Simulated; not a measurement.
## Energy of LiF along an even scaling of the cell

System: LiF (Fm-3m, 2 atoms in the cell).
Method: DFT, r2SCAN, PAW with the program's default frozen-core files, scalar-relativistic; harmonic phonons by finite displacements, no spin polarisation.

The 7 runs differ only in the geometry, by an even scaling of the cell at fixed fractional positions. The structure derives from an entry of the Crystallography Open Database.

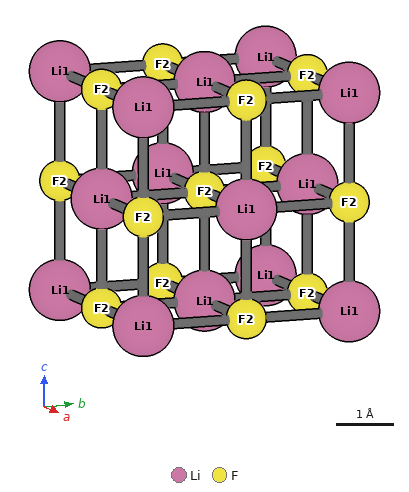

Figure 1. The structure of run 4 (ball-and-stick view of the cell 4 times as large as that of the calculation, set on its symmetry axes, seen slightly off an axis; atoms are numbered from 1 in the order of the input).

### Input of run 4
```yaml
crystal:
  lattice:
    - [1.96400138836, 1.96400138836, 0.0]
    - [-1.96400138836, 1.96400138836, 0.0]
    - [0.0, 1.96400138836, 1.96400138836]
  atoms:
    - { symbol: Li, position: [0.0, 0.0, 0.0] }
    - { symbol: F, position: [0.5, 0.5, 0.0] }
kpoints:
  mp_grid: { grid: [10, 10, 10] }
scf:
  occupations: { method: fixed }
hamiltonian:
  xc: r2scan
  pseudopotentials: { kind: paw }
phonons:
  supercell: [1, 1, 1]
```

Command:
```bash
dft run input.yaml --threads 1 --pin off --max-ram 3072MiB --backend cpu --events-out ev --progress --plain --runs-dir out
```

Run 2 differs from it as follows:
```diff
-    - [1.96400138836, 1.96400138836, 0.0]
-    - [-1.96400138836, 1.96400138836, 0.0]
-    - [0.0, 1.96400138836, 1.96400138836]
+    - [1.92729724142, 1.92729724142, 0.0]
+    - [-1.92729724142, 1.92729724142, 0.0]
+    - [0.0, 1.92729724142, 1.92729724142]
```

### Results, with one run withheld

```tsv
run	volume per atom (Å³)	free energy per atom, from the lowest run given (meV)	gap on the mesh (eV)
1	6.882	43.76	11.84
2	7.159	?	?
3	7.354	12.01	11.11
4	7.576	4.43	10.79
5	7.747	1.21	10.57
6	7.939	0.00	10.33
7	8.165	1.45	10.06
```

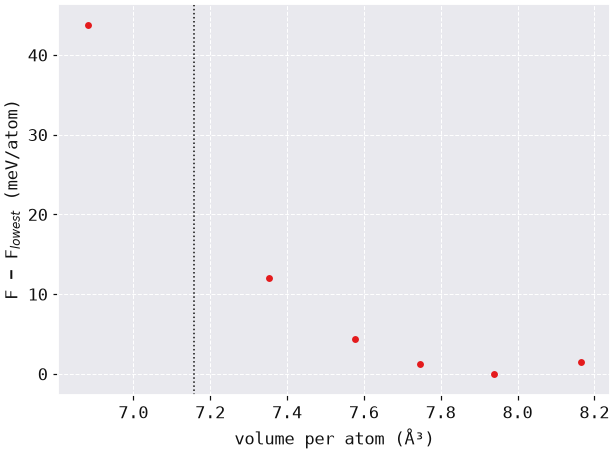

Figure 2. Free energy per atom of the runs given; the dotted line marks run 2.

What should run 2 give?

A cubic polynomial in V^(−2/3) (the Birch–Murnaghan form), fitted to the 6 runs given, misses them by at most 0.01 meV per atom. With x = V^(−2/3) − 0.25890 Å⁻², it reads F = 4.0536 + 1055.8 x + 69001 x² + 24392 x³ (meV per atom). At run 2 it gives 22.31 meV per atom, and the run itself gives 22.32. The fit has its minimum at 7.942 Å³ per atom, where V d²F/dV² gives 77.5 GPa: the bulk modulus at this level, since symmetry fixes the shape and the positions. The gap on the mesh goes, without turning, from 11.84 eV in run 1 to 10.06 eV in run 7; run 2 has 11.40 eV. These are gaps of this functional on this mesh, which can miss the band edges; they aren't the measured gap.

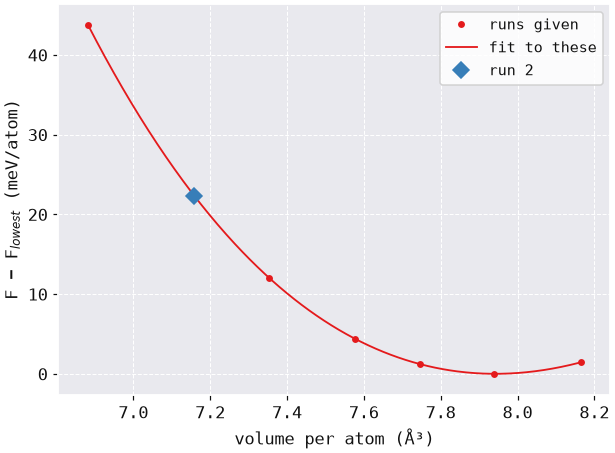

Figure 3. The fit and the withheld run.

### Output, shortened to warnings, some set-up lines, iterations and results (run 2)
```
Basis set: ecut = 500 eV, 339 PW (Γ), exchange–correlation on 200×200×200 points (1000 copies of the dense FFT grid, shifted against one another)
Symmetry: 48 space group operations
k-points: 47 of 1000
Initial density: superposition of atomic densities (neutral atoms: chi_scale 0, normalization atom), corrected by the library's trained network
[...]
SCF iter   1: F=—  HF=-1018.241145 eV  |F-HF|=—  |Δ(HF+E_count)|=         —  Δρ=7.18e-3  dr2=6.16e-3  dr2_τ=3.98e-2  ethr=1.77e-3  ⟨swp⟩=4.0  Hψ=2500  notcnv=0  defer=52
SCF iter   2: F=—  HF=-1018.287283 eV  |F-HF|=—  |Δ(HF+E_count)|=   4.61e-2  Δρ=4.07e-3  dr2=5.60e-4  dr2_τ=2.22e-4  ethr=6.16e-5  ⟨swp⟩=3.0  Hψ=1158  notcnv=0  defer=92
SCF iter   3: F=—  HF=-1018.287269 eV  |F-HF|=—  |Δ(HF+E_count)|=   1.49e-5  Δρ=1.40e-3  dr2=1.29e-4  dr2_τ=2.34e-5  ethr=5.60e-6  ⟨swp⟩=2.8  Hψ=696  notcnv=0  defer=92
SCF iter   4: F=—  HF=-1018.287244 eV  |F-HF|=—  |Δ(HF+E_count)|=   2.49e-5  Δρ=7.32e-5  dr2=5.74e-7  dr2_τ=7.77e-8  ethr=1.29e-6  ⟨swp⟩=2.0  Hψ=519  notcnv=0  defer=92
SCF iter   5: F=—  HF=-1018.287243 eV  |F-HF|=—  |Δ(HF+E_count)|=   7.38e-7  Δρ=1.60e-5  dr2=1.53e-8  dr2_τ=3.34e-9  ethr=5.74e-9  ⟨swp⟩=2.6  Hψ=634  notcnv=0
[... 16 lines ...]
SCF iter   3: F=—  HF=-1018.287233 eV  |F-HF|=—  |Δ(HF+E_count)|=   9.79e-8  Δρ=1.19e-5  dr2=6.21e-9  dr2_τ=9.93e-10  ethr=2.25e-9  ⟨swp⟩=2.2  Hψ=1264  notcnv=0  defer=8
SCF iter   4: F=—  HF=-1018.287233 eV  |F-HF|=—  |Δ(HF+E_count)|=   9.89e-9  Δρ=1.98e-6  dr2=2.14e-10  dr2_τ=2.16e-11  ethr=6.21e-11  ⟨swp⟩=2.2  Hψ=1334  notcnv=0  defer=8
SCF iter   5: F=—  HF=-1018.287233 eV  |F-HF|=—  |Δ(HF+E_count)|=  3.02e-11  Δρ=6.85e-7  dr2=3.14e-11  dr2_τ=2.82e-12  ethr=2.14e-12  ⟨swp⟩=2.0  Hψ=1225  notcnv=0  defer=8
SCF iter   6: F=-1018.287233 eV  HF=-1018.287233 eV  |F-HF|=3.41e-13  |Δ(HF+E_count)|=  9.21e-12  Δρ=1.78e-7  dr2=1.05e-12  dr2_τ=2.79e-13  ethr=1.00e-12  ⟨swp⟩=4.1  Hψ=2772  …
SCF 4 converged in 6 iterations: F = -1018.287233 eV  dr2 = 1.05e-12
SCF converged after 2 iterations
Free energy (F): -1018.287243 eV
Harris-Foulkes:  -1018.287243 eV  (|F-HF|=0.00e0)
Internal energy: -1018.287243 eV  (E = F + TS)
E sigma→0 (E₀):  -1018.287243 eV
Fermi energy:    1.509433 eV
--- Per-component energies (eV) ---
  E_band       = -118.250998
  E_kinetic    = 234.142560
  E_local      = -604.286302  (includes V_loc(G=0)·N_el)
  E_nonlocal   = 39.936780
  E_hartree    = 211.078871
  E_xc         = -91.571840
  E_vxc        = -133.773933  (∫ρ·V_xc dr)
  E_paw        = -225.363933  (= ΣΔE_a)
  E_vpaw       = -85.978303  (= ΣTr[D̂ρ^β])
  E_aug_tail   = 0.001130  (compensation charges beyond the density's cutoff)
  E_vtau       = 9.549323  (kinetic-family band-sum trace: ∫τ·v_τ [+ j·A + Jᵃ·Aᵃ] dr)
  E_ewald      = -582.193117
  E_core_change = -0.031392  (= ΣΔE_core)
  E_smearing   = -0.000000  (= −TS)
  E_closure    = 0.000000  (closes the sum)
  Σ components = -1018.287243   (vs F -1018.287243, Δ=0.00e0)
--- Forces (eV/Å), atoms counted from 1 ---
  atom   1  Li    -0.00000000     0.00000000    -0.00000000
  atom   2  F      0.00000000    -0.00000000    -0.00000000
  max |Σ_I F_I| component: 1.68e-29 eV/Å
--- Phonons: 2 displaced members + reference (amplitude 0.0025 Å, Σ member SCF iterations 12) ---
  symmetry images taken by strict's conditions (phonons.symmetry_images: auto; settled by no image being taken that strict refuses)
  ASR residual: 4.194e-4 → 0.000e0 eV/Å²; symmetrization residual: 3.143e-4 eV/Å²
  largest component of a force at the reference: 1.7e-29 eV/Å
  ASR residual per site (eV/Å²): 4.19e-4 9.82e-5
  Γ frequencies (cm⁻¹): 0.00 0.00 0.00 408.62 408.62 408.62
  density of states and harmonic sums: on the 27×27×32 q-mesh, interpolated from the force constants of a 1×1×1 supercell (no non-analytic term)
  largest difference from the sums on the solved wave vectors: F 3.79e-1 eV, S 6.37e-4 and C_V 2.58e-4 eV/K
  zero-point energy: 0.101876 eV/cell   skipped modes (ω ≤ 0): 3   left out of the sums: 2.14e-5 of the cell's modes: C_V's classical limit lies that fraction below 3 k_B per atom; for a crystal, a wire or a layer, F and S can be off by more, and a phonons.interpolated_qmesh denser along its …
```

Timing: 7 timed runs behind this (r2SCAN phonon) took 10 to 16 s of wall time each (median 16 s), on one thread of Intel Xeon 6975P-C (Granite Rapids). The hosts were shared, and the program was a development build.
